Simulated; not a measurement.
## Collinear magnetic orders of NiO

A self-consistent run ends on one state, which hangs on the start. Several orders of NiO are therefore started and their energies compared.

Program: an electronic-structure code. Level of theory: PBE with U = 6 eV on Ni d; plane-wave spin-polarised DFT, collinear, default PAW files, self-consistent single point. Results are calculated unless marked as measured.

### 1. The structure

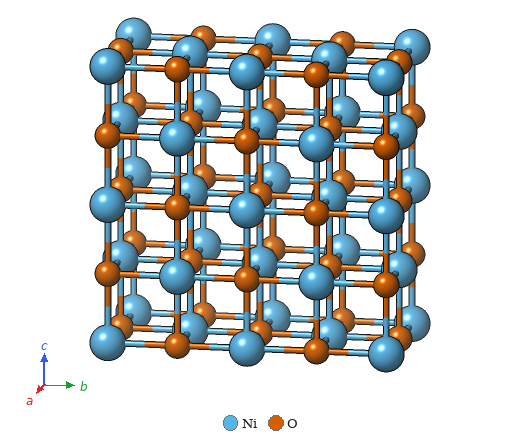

The starting structure, seen slightly off an axis (nickel blue, oxygen orange). 1×2×2 cells are drawn. This picture shows the conventional cell, with its axes. Some periodic images of atoms are drawn too.

### 2. Run 1 (ferro +)

The first start has every moment pointing the same way.

input.yaml

```yaml
crystal:
  lattice:
    - [0.0, 2.0859016414, 2.0859016414]
    - [2.0859016414, 0.0, 2.0859016414]
    - [2.0859016414, 2.0859016414, 0.0]
  atoms:
    - { symbol: Ni, position: [0.0, 0.0, 0.0], spin: 2.0 }
    - { symbol: O, position: [0.5, 0.5, 0.5] }
magnetization:
  spin_polarized: true
kpoints:
  mp_grid: { grid: [12, 12, 12] }
hamiltonian:
  xc: pbe
  hubbard: { sites: [{ species: Ni, l: d, u_eff: 6.0 }] }
scf:
  occupations: { method: fermi_dirac, width: 0.1 }
  lower_state_search: "off"
checkpoint:
  write: ground.run
  compress: false
  write_wavefunctions: false
  write_every: 100000
```

Command:

```bash
dft run input.yaml --threads 2 --pin off --max-ram 5120MiB --backend cpu --events-out ev --progress --plain --runs-dir out
```

Numbers of over 12 decimals in the logs are rounded to 6 here.

The log of the run:

```text
Ni: projections on atomic orbitals take those of the free atom [Ne] 3s2 3p6 3d8 4s2, of charge +0.00 (hamiltonian.pseudopotentials.projection_atoms); the dataset's partial waves leave at most 1.6e-6 of an orbital's norm unspanned inside its sphere
O: projections on atomic orbitals take those of the free atom [He] 2s2 2p4, of charge +0.00 (hamiltonian.pseudopotentials.projection_atoms); the dataset's partial waves leave at most 1.9e-8 of an orbital's norm unspanned inside its sphere
Engine: dft, x86_64-unknown-linux-gnu
Pseudopotentials: kind: paw
Pseudopotential: Ni, paw, valence charge 18, recommended cutoff 420 eV (normal), Ni.paw
Pseudopotential: O, paw, valence charge 6, recommended cutoff 420 eV (normal), O.paw
Functional definition: PBE
  parameter kappa = 0.804
  parameter beta = 0.066725
  exchange = pbe_x(kappa = kappa, mu = beta*pi^2/3)
  correlation = pbe_c(beta = beta)
Crystal: 2 atoms, lattice volume = 18.151 Å³
Basis set: ecut = 420 eV, 339 PW (Γ)
Bands: 17, of which v1, the nominal top of the filled ones, is band 12 counted from 1 (11 counted from 0)
Symmetry: 48 space group operations
Space group: Fm-3m (ITA 225), of the structure as read, at distance tolerance 2.6e-5 Å
Magnetic group: BNS 225.116 (UNI 1618), of the structure as read, at distance tolerance 2.6e-5 Å
k-points: 72 of 1728
Non-local potential: Ni, projectors of the file, l = 0: 3, l = 1: 2, l = 2: 3, l = 3: 1
Non-local potential: O, projectors of the file, l = 0: 2, l = 1: 2, l = 2: 1
PAW form: soft (Blöchl's): semilocal exchange-correlation on the pseudo side does not see the compensation charge
PAW one-centre angular grid: Ni, 590 points (default); XC on 64 Gauss nodes
PAW one-centre angular grid: O, 110 points (default); XC on 64 Gauss nodes
Initial density: superposition of atomic densities (chi_scale 0.1, normalization cell, long waves kept (reshape's long-wave potential 0.00 eV rms))
Starting moments: Σ|m| = 2 μB on 1 of 2 sites
Initial wavefunctions: pseudopotential atomic-orbital guess
Functional: x = pbe(κ = 0.804, μ = 0.219515), c = pbe(β = 0.066725)
SCF iter   1: F=—  HF=-6405.768106 eV  |F-HF|=—  |Δ(HF+E_count)|=         —  Δρ=4.01e-1 (↑1.06e-1 ↓4.01e-1)  dr2=3.18e1  dr2_m=4.93e0  M=0.560 μB ∫|m|=0.560 μB  β_m=0.30  ethr=3.10e-3  ⟨swp⟩=5.3  Hψ=10465  notcnv=0
preconditioner: auto → none  [metal: Δε(μ)=0.023 eV  Ē_g=16.520 eV  σ=0.100 eV  W_gap=0.06  n_scr=8 (ndim 8)  ℏωp=34.9 eV  f_vac=0.000  D(μ)=1.58/eV (n_scr^D=14)  sad-step TF]
SCF iter   2: F=—  HF=-6402.597561 eV  |F-HF|=—  |Δ(HF+E_count)|=    3.17e0  Δρ=8.12e-2 (↑8.12e-2 ↓7.18e-2)  dr2=9.21e-1  dr2_m=3.96e-1  M=1.943 μB ∫|m|=1.946 μB  β_m=0.30  ethr=3.10e-3  ⟨swp⟩=3.3  Hψ=6855  notcnv=0
Mixer restart at iter 2: flushing history
spin-set hold released at iteration 2 (the charge has settled, or the pull on large starting moments outlasts its swing): the magnetisation degrees of freedom join the quasi-Newton model from the next iteration; the mixer history was flushed
SCF iter   3: F=—  HF=-6403.159706 eV  |F-HF|=—  |Δ(HF+E_count)|=   5.62e-1  Δρ=8.17e-2 (↑2.71e-2 ↓8.17e-2)  dr2=4.95e-1  dr2_m=4.04e-1  M=1.760 μB ∫|m|=1.763 μB  β_m=0.41  ethr=3.10e-3  ⟨swp⟩=2.5  Hψ=5464  notcnv=0
SCF iter   4: F=—  HF=-6403.930173 eV  |F-HF|=—  |Δ(HF+E_count)|=   7.70e-1  Δρ=6.61e-2 (↑3.67e-2 ↓6.61e-2)  dr2=7.66e-1  dr2_m=1.43e-1  M=1.998 μB ∫|m|=2.005 μB  β_m=0.31  ethr=2.06e-3  ⟨swp⟩=2.0  Hψ=4224  notcnv=0
SCF iter   5: F=—  HF=-6404.531833 eV  |F-HF|=—  |Δ(HF+E_count)|=   6.02e-1  Δρ=4.30e-2 (↑1.03e-2 ↓4.30e-2)  dr2=2.48e-1  dr2_m=7.72e-2  M=2.000 μB ∫|m|=2.006 μB  β_m=0.62  ethr=2.06e-3  ⟨swp⟩=2.9  Hψ=4847  notcnv=0
SCF iter   6: F=—  HF=-6404.652671 eV  |F-HF|=—  |Δ(HF+E_count)|=   1.21e-1  Δρ=1.85e-2 (↑7.26e-3 ↓1.85e-2)  dr2=4.26e-2  dr2_m=1.80e-2  M=2.000 μB ∫|m|=2.007 μB  β_m=0.64  ethr=1.03e-3  ⟨swp⟩=2.0  Hψ=4136  notcnv=0  defer=19
SCF iter   7: F=—  HF=-6404.689230 eV  |F-HF|=—  |Δ(HF+E_count)|=   3.66e-2  Δρ=7.54e-3 (↑8.01e-4 ↓7.54e-3)  dr2=3.79e-3  dr2_m=2.61e-3  M=2.000 μB ∫|m|=2.007 μB  β_m=0.68  ethr=1.77e-4  ⟨swp⟩=2.2  Hψ=4016  notcnv=0  defer=19
SCF iter   8: F=—  HF=-6404.698449 eV  |F-HF|=—  |Δ(HF+E_count)|=   9.22e-3  Δρ=1.49e-3 (↑8.53e-4 ↓1.49e-3)  dr2=4.01e-4  dr2_m=9.42e-5  M=2.000 μB ∫|m|=2.007 μB  β_m=0.80  ethr=1.58e-5  ⟨swp⟩=2.1  Hψ=4890  notcnv=0  defer=20
SCF iter   9: F=—  HF=-6404.698456 eV  |F-HF|=—  |Δ(HF+E_count)|=   7.59e-6  Δρ=4.18e-4 (↑1.84e-4 ↓4.18e-4)  dr2=5.63e-6  dr2_m=1.38e-5  M=2.000 μB ∫|m|=2.007 μB  β_m=0.90  ethr=1.67e-6  ⟨swp⟩=2.0  Hψ=3640  notcnv=0  defer=20
SCF iter  10: F=—  HF=-6404.698481 eV  |F-HF|=—  |Δ(HF+E_count)|=   2.50e-5  Δρ=1.16e-4 (↑2.19e-5 ↓1.16e-4)  dr2=8.24e-7  dr2_m=7.16e-7  M=2.000 μB ∫|m|=2.007 μB  β_m=0.94  ethr=2.34e-8  ⟨swp⟩=2.4  Hψ=3896  notcnv=0  defer=20
SCF iter  11: F=-6404.698484 eV  HF=-6404.698484 eV  |F-HF|=6.85e-9  |Δ(HF+E_count)|=   2.44e-6  Δρ=7.95e-6 (↑7.67e-6 ↓7.95e-6)  dr2=1.05e-8  dr2_m=7.81e-9  M=2.000 μB ∫|m|=2.006 μB  ethr=4.17e-10  ⟨swp⟩=1.9  Hψ=6942  notcnv=0
SCF 1 converged in 11 iterations: F = -6404.698484 eV  dr2 = 1.05e-8
  greatest PAW one-centre occupation: 1.002 electrons in one spin orbital (limit 2), on the Ni atom at site 0 (counted from 0), in its partial waves of l = 1
SCF converged after 11 iterations
Magnetization: 2.0000 μB (13.0000 up, 11.0000 down)
Absolute magnetization: 2.0054 μB (∫|ρ↑−ρ↓|, with the PAW one-centre terms)
Spin contamination: 0.0015 ħ² per cell (⟨S²⟩ above its minimum at these occupations)
Per-site moments (μB) at R_I (Å): [(1.716518, 0.860434), (0.208742, 0.860434)]
Free energy (F): -6404.698484 eV
Harris-Foulkes:  -6404.698484 eV  (|F-HF|=6.85e-9)
Internal energy: -6404.698482 eV  (E = F + TS)
E sigma→0 (E₀):  -6404.698483 eV
Entropy (-TS):   -0.000001 eV (-0.001 meV/atom)
Fermi energy:    14.951334 eV
--- Per-component energies (eV) ---
  E_band       = -355.078762
  E_kinetic    = 450.500545
  E_local      = -3981.019004  (includes V_loc(G=0)·N_el)
  E_nonlocal   = 690.117807
  E_hartree    = 1635.226565
  E_xc         = -156.298673
  E_vxc        = -200.500370  (∫ρ·V_xc dr)
  E_hubbard    = 0.747975  (on-site DFT+U / exact-exchange correction)
  E_vhub       = -23.257275  (the Hubbard potential's part of the band-sum identity)
  E_paw        = -1789.177990  (= ΣΔE_a)
  E_vpaw       = -561.373802  (= ΣTr[D̂ρ^β])
  E_aug_tail   = 0.003203  (compensation charges beyond the density's cutoff)
  E_ewald      = -3254.798910
  E_smearing   = -0.000001  (= −TS)
  E_closure    = 0.000000  (closes the sum)
  Σ components = -6404.698484   (vs F -6404.698484, Δ=0.00e0)
Occupation matrices written to <dir>
```

Elapsed: 1.5 s, on 2 threads of Intel Xeon 6975P-C (Granite Rapids), shared host; peak memory 0.34 GiB; 2.4 s of CPU time.

Site moment by atom:

```
atom  site moment (μB)
 Ni1              1.72
  O2              0.21
```

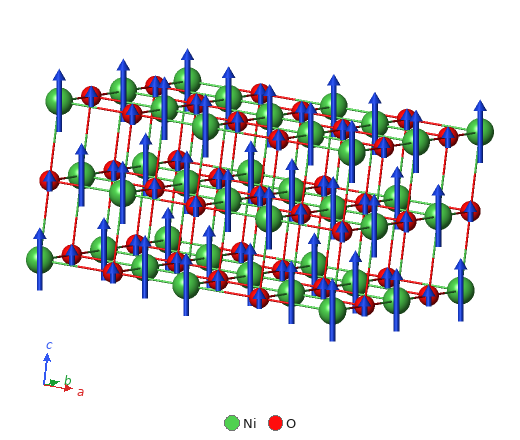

Site moment as arrows, the longest 1.72 μB. Up and down stand for the sign. Arrows give size and sign along the axis of quantisation, drawn up and down the page. Each arrow also spans its atom, so small moments look longer than they are. 2×2×1 conventional cells are drawn. Some periodic images of atoms are drawn too.

The run ends ferromagnetic, with moments up to 1.72 μB.

### 3. Order 2, typed as antiferro q=(0,1/2,1/2) +−

Wavevectors q are in fractions of the reciprocal vectors of the first cell as typed.

Now an order with opposed moments, at the same cutoff and smearing.

The cell is doubled to 4 atoms to hold this order.

input.yaml, the sections that differ from step 2:

```yaml
crystal:
  lattice:
    - [0.0, 2.0859016414, 2.0859016414]
    - [4.1718032828, 0.0, 4.1718032828]
    - [4.1718032828, 2.0859016414, 2.0859016414]
  atoms:
    - { symbol: Ni, position: [0.0, 0.0, 0.0], spin: 2.0 }
    - { symbol: Ni, position: [0.0, 0.5, 0.0], spin: -2.0 }
    - { symbol: O, position: [0.5, 0.0, 0.5] }
    - { symbol: O, position: [0.5, 0.5, 0.5] }
kpoints:
  mp_grid: { grid: [12, 6, 12] }
# magnetization, hamiltonian, scf, checkpoint: as in step 2
```

The log of the run:

```text
basis.fft_grid_basis auto: the FFT boxes are laid along the combinations [[1, 0, 0], [0, 1, -1], [-1, 0, 1]] of the cell's own vectors, 2.950, 2.950 and 4.172 Å long. The dense box has 20×20×30 points. Along the cell's own vectors, as sized, it would have 20×40×36, 2.40 times as many. basis.fft_grid_basis: typed keeps the cell's own vectors: state it where this run's energies or levels are differenced outside the engine with another run's, or held beside a run that keeps those vectors.
[...]
Crystal: 4 atoms, lattice volume = 36.303 Å³
Basis set: ecut = 420 eV, 681 PW (Γ), FFT grids on a1, a2−a3, −a1+a3
Bands: 32, of which v1, the nominal top of the filled ones, is band 24 counted from 1 (23 counted from 0)
Symmetry: 16 space group operations
[...]
k-points: 100 of 864
[...]
Starting moments: Σ|m| = 4 μB on 2 of 4 sites
Starting magnetic order: antiferromagnet; a translation exchanges its spin sublattices: spin-degenerate at every k-point
[...]
SCF iter   1: F=—  HF=-12811.533185 eV  |F-HF|=—  |Δ(HF+E_count)|=         —  Δρ=2.94e-1 (↑2.94e-1 ↓2.94e-1)  dr2=6.38e1  dr2_m=9.94e0  M=0.000 μB ∫|m|=0.856 μB  β_m=0.30  ethr=3.10e-3  ⟨swp⟩=4.9  Hψ=11120  notcnv=0  defer=110
[...]
spin=Collinear: Kerker preconditioning applied to the charge; magnetization (m = ρ↑ − ρ↓) channel mixes plain (no charge-response kernel on spin).
SCF iter   2: F=—  HF=-12805.111104 eV  |F-HF|=—  |Δ(HF+E_count)|=    6.42e0  Δρ=7.65e-2 (↑7.65e-2 ↓7.65e-2)  dr2=1.77e0  dr2_m=7.58e-1  M=0.000 μB ∫|m|=3.415 μB  β_m=0.30  ethr=3.10e-3  ⟨swp⟩=3.5  Hψ=8205  notcnv=0  defer=167
[...]
SCF iter  12: F=-12809.376435 eV  HF=-12809.376435 eV  |F-HF|=3.64e-12  |Δ(HF+E_count)|=   2.50e-8  Δρ=1.48e-6 (↑1.48e-6 ↓1.48e-6)  dr2=2.46e-9  dr2_m=1.03e-10  M=0.000 μB ∫|m|=3.805 μB  ethr=2.08e-10  ⟨swp⟩=3.0  Hψ=7583  notcnv=0
SCF 1 converged in 12 iterations: F = -12809.376435 eV  dr2 = 2.46e-9
[...]
SCF converged after 12 iterations
Magnetization: 0.0000 μB (24.0000 up, 24.0000 down)
Absolute magnetization: 3.8127 μB (∫|ρ↑−ρ↓|, with the PAW one-centre terms)
[...]
Per-site moments (μB) at R_I (Å): [(1.723676, 0.860434), (-1.723676, 0.860434), (-0.070830, 0.860434), (0.070830, 0.860434)]
Free energy (F): -12809.376435 eV
[...]
Internal energy: -12809.376433 eV  (E = F + TS)
E sigma→0 (E₀):  -12809.376434 eV
Entropy (-TS):   -0.000002 eV (-0.001 meV/atom)
Fermi energy:    15.062371 eV
[...]
Occupation matrices written to <dir>
```

The job ended after 3 s (2 threads; peak memory 0.5 GiB).

Site moment by atom:

```csv
atom,site moment (μB)
Ni1,1.72
Ni2,-1.72
O3,-0.07
O4,0.07
```

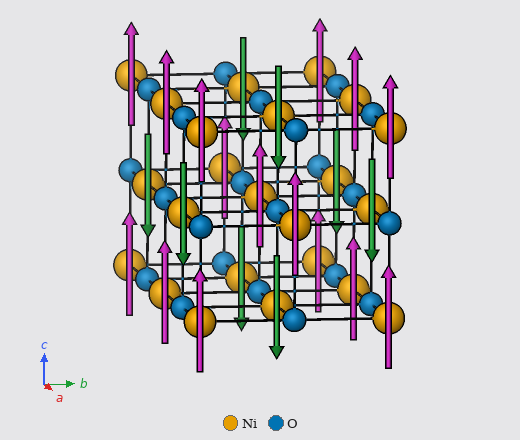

Site moment as arrows, the longest 1.72 μB. Up and down stand for the sign. Arrows give size and sign along the axis of quantisation, drawn up and down the page. The two directions have two colours. 2×1×1 conventional cells are drawn. Some periodic images of atoms are drawn too.

The run ends antiferromagnetic, with moments up to 1.72 μB, 5.13 meV an atom above the first run in free energy.

### 4. Start 3: antiferro q=(0,0,1/2) +−

The density is converged from the given moments; the state reached depends on that start.

This order needs a doubled cell of 4 atoms.

This run holds the same structure in another cell (b 5.900 → 2.950 Å, c 5.109 → 5.900 Å, α 30.0 → 60.0°, β 54.7 → 60.0°).

input.yaml, the sections that differ from step 3:

```yaml
crystal:
  lattice:
    - [0.0, 2.0859016414, 2.0859016414]
    - [2.0859016414, 0.0, 2.0859016414]
    - [4.1718032828, 4.1718032828, 0.0]
  atoms:
    - { symbol: Ni, position: [0.0, 0.0, 0.0], spin: 2.0 }
    - { symbol: Ni, position: [0.0, 0.0, 0.5], spin: -2.0 }
    - { symbol: O, position: [0.5, 0.5, 0.25] }
    - { symbol: O, position: [0.5, 0.5, 0.75] }
kpoints:
  mp_grid: { grid: [12, 12, 6] }
# magnetization, hamiltonian, scf, checkpoint: as in step 3
```

The log of the run:

```text
[...]
Crystal: 4 atoms, lattice volume = 36.303 Å³
Basis set: ecut = 420 eV, 683 PW (Γ)
Bands: 32, of which v1, the nominal top of the filled ones, is band 24 counted from 1 (23 counted from 0)
Symmetry: 12 space group operations
[...]
k-points: 98 of 864
[...]
Starting moments: Σ|m| = 4 μB on 2 of 4 sites
[...]
Per-site moments (μB) at R_I (Å): [(1.660373, 0.860434), (-1.660373, 0.860434), (1.5005497043282358e-16, 0.860434), (-1.2964580626623193e-16, 0.860434)]
Free energy (F): -12809.606814 eV
[...]
Internal energy: -12809.606814 eV  (E = F + TS)
E sigma→0 (E₀):  -12809.606814 eV
Entropy (-TS):   -0.000000 eV (-0.000 meV/atom)
Fermi energy:    14.779135 eV
[...]
Occupation matrices written to <dir>
[key lines of the parts left out:]
SCF converged after 13 iterations
Magnetization: 0.0000 μB (24.0000 up, 24.0000 down)
```

Run time: 4.1 s. Hardware: 2 threads; peak memory 0.49 GiB; 6.5 s of CPU time.

Site moment by atom:

| atom | site moment (μB) |
| --- | --- |
| Ni1 | 1.66 |
| Ni2 | -1.66 |
| O3 | 0.00 |
| O4 | 0.00 |

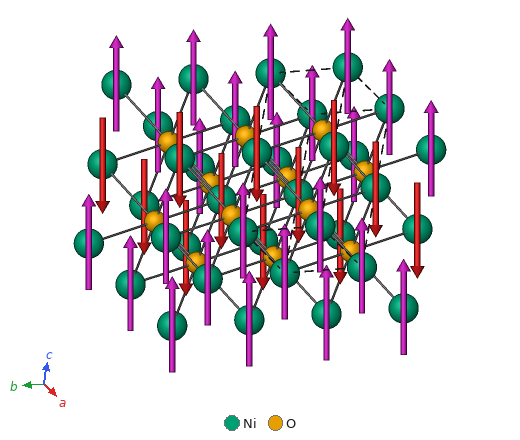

Site moment as arrows, the longest 1.66 μB. Up and down stand for the sign. Arrows give size and sign along the axis of quantisation, drawn up and down the page. The two directions have two colours. Bonds to atoms that aren't drawn are left out. 2×3×1 cells are drawn. Some periodic images of atoms are drawn too.

The run ends antiferromagnetic, with moments up to 1.66 μB, 52.5 meV an atom below the first run in free energy.

### 5. Energies of the orders

Lowest of the starts tried; no proof of the ground state. Ranking, by row:

```csv
typed order,final state,order kept,energy over the lowest (meV an atom),energy (meV a magnetic atom),largest moment (μB),net moment (μB a cell),atoms
"antiferro q=(0,0,1/2) +-",antiferromagnetic,yes,0,0,1.66,0,4
ferro +,ferromagnetic,yes,52.46,104.9,1.717,2,2
"antiferro q=(0,1/2,1/2) +-",antiferromagnetic,yes,57.59,115.2,1.724,0,4
```

### 6. Do the couplings give these energies?

Couplings from a run on the lowest state (constrained moments), the nearest shells, then any above a tenth of the largest J:

```
 pair  distance (Å)  mean J (meV)  range within the shell (meV)
Ni–Ni          2.95         0.533                          0.21
Ni–Ni          4.17         -8.42                             0
Ni–Ni          5.11        0.0116                             0
Ni–Ni          5.90        -0.222                             0
Ni–Ni          6.60       -0.0159                             0
Ni–Ni          7.23      -0.00924                             0
Ni–Ni          7.80       -6.4e-4                             0
Ni–Ni          8.34         0.149                             0
```

With E = −Σ J e·e over ordered pairs, summed pair by pair out to 8.85 Å, the orders cost (meV a magnetic atom):

```csv
typed order,self-consistent,from the couplings
"antiferro q=(0,0,1/2) +-",0.0,0.0
ferro +,104.9,96.2
"antiferro q=(0,1/2,1/2) +-",115.2,104.5
```

### 7. What came out

```yaml
lowest_state_found: antiferromagnetic (typed antiferro q=(0,0,1/2) +−)
largest_site_moment_in_that_state: 1.66 μB
net_moment_a_cell_in_that_state: 0 μB
next_state: ferromagnetic, 105 meV a magnetic atom higher
```

Of the runs that finished, the antiferromagnetic state from the start «antiferro q=(0,0,1/2) +−» lies lowest, with moments up to 1.66 μB, 105 meV a magnetic atom below the next, a ferromagnetic state. The moments on Ni change by no more than 4 % between the orders, so they keep their size. The couplings rank the orders as the self-consistent runs do; the largest miss is 10.7 meV, on an order at 115 meV.

To bear in mind: Only 3 distinct end states were reached, which is no proof of the ground state: further patterns and wavevectors are not in the ranking. The cell is a database entry; whether it is the phase that this substance takes at low temperature was not checked, so the results belong to this structure alone. The program's own search for lower states was off in the run that this rests on.

[Logs and program files are shortened in this print: banners, set-up blocks, solver, clock and traceback lines can be left out without a mark of their own.]

[Logs are printed without paths, hosts, clocks, repeated set-up lines and the standing remarks that a program may print on its own settings, such as how far it seeks lower states.]

[Hosts, paths, dates, database ids (printed as entryN), source tags and the programs' standing remarks are cut or masked in the printed files.]

[Where a cell is said to come from a database of computed structures, the database is the Materials Project.]
